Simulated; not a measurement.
# NaCl: reading a Seebeck plot

NaCl, cubic, space group Fm3̄m (No. 225); a = 5.620 Å. The bands were computed in Quantum ESPRESSO with PBE and spin–orbit coupling on 16 × 16 × 16 k-points. The curves assume rigid bands and one relaxation time τ for all carriers.

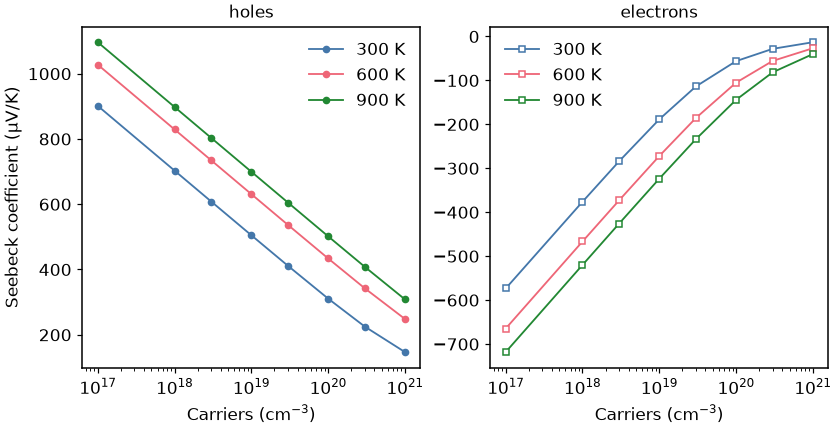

**Which carriers give the larger |S| at 300 K and 10²⁰ cm⁻³?** Holes: 311 µV/K against 56 µV/K.

**What is S of holes at 10¹⁹ cm⁻³ and 300 K?** About 505 µV/K.

**What does heating to 900 K do to it?** |S| rises to 700 µV/K.

**Why does |S| fall with doping?** More carriers bring the Fermi level closer to the band of the holes or into it, so that each carries less energy relative to the Fermi level.

A crystal with so wide a gap can hardly be doped like this; the curves show what its bands alone would give.

Measured cost of this study's runs, whether or not they are used above (NaCl, 2 atoms), on shared hosts:

| program | run | level | k-mesh | cutoff | dense mesh | hardware | runs | wall time |
| --- | --- | --- | --- | --- | --- | --- | --- | --- |
| Quantum ESPRESSO's pw.x | SCF | PBE | 6×6×6 | 88 Ry | – | 8 MPI ranks of Arm Neoverse V2 | 7 | 2.2 to 3.7 s each |
| Quantum ESPRESSO's pw.x | SCF | PBE | 8×8×8 | 88 Ry | – | 8 MPI ranks of Arm Neoverse V2 | 1 | 4.2 s |
| Quantum ESPRESSO's pw.x | states at fixed density | PBE | 20×20×20 | 88 Ry | 20×20×20 | 8 MPI ranks of Arm Neoverse V2 | 1 | 19 s |
| Quantum ESPRESSO's pw.x | bands at fixed density | PBE | – | 88 Ry | – | 8 MPI ranks of Arm Neoverse V2 | 7 | 1.2 to 8.1 s each |
| BoltzTraP2 | BoltzTraP2 interpolation and integration | PBE | – | – | 20×20×20 | 8 threads of Arm Neoverse V2 | 1 | 4 s |
| Quantum ESPRESSO's ph.x | phonons by linear response | PBE | 8×8×8 | 88 Ry | – | 8 MPI ranks of Arm Neoverse V2 | 1 | 54 s |
| Quantum ESPRESSO's dynmat.x | zone-centre modes, IR and Raman | PBE | 8×8×8 | 88 Ry | – | 1 thread of Arm Neoverse V2 | 2 | 0.47 s each |
| Quantum ESPRESSO's pw.x | SCF | PBE, spin-orbit | 8×8×8 | 88 Ry | – | 8 MPI ranks of Arm Neoverse V2 | 1 | 12 s |
| Quantum ESPRESSO's pw.x | states at fixed density | PBE, spin-orbit | 16×16×16 | 88 Ry | 16×16×16 | 8 MPI ranks of Arm Neoverse V2 | 1 | 53 s |
| Quantum ESPRESSO's pw.x | bands at fixed density | PBE, spin-orbit | – | 88 Ry | – | 8 MPI ranks of Arm Neoverse V2 | 1 | 34 s |

Each time is that of one step. Some steps read the files of earlier runs, which need not all be listed here.

[This study's Quantum ESPRESSO runs used version 7.5.]
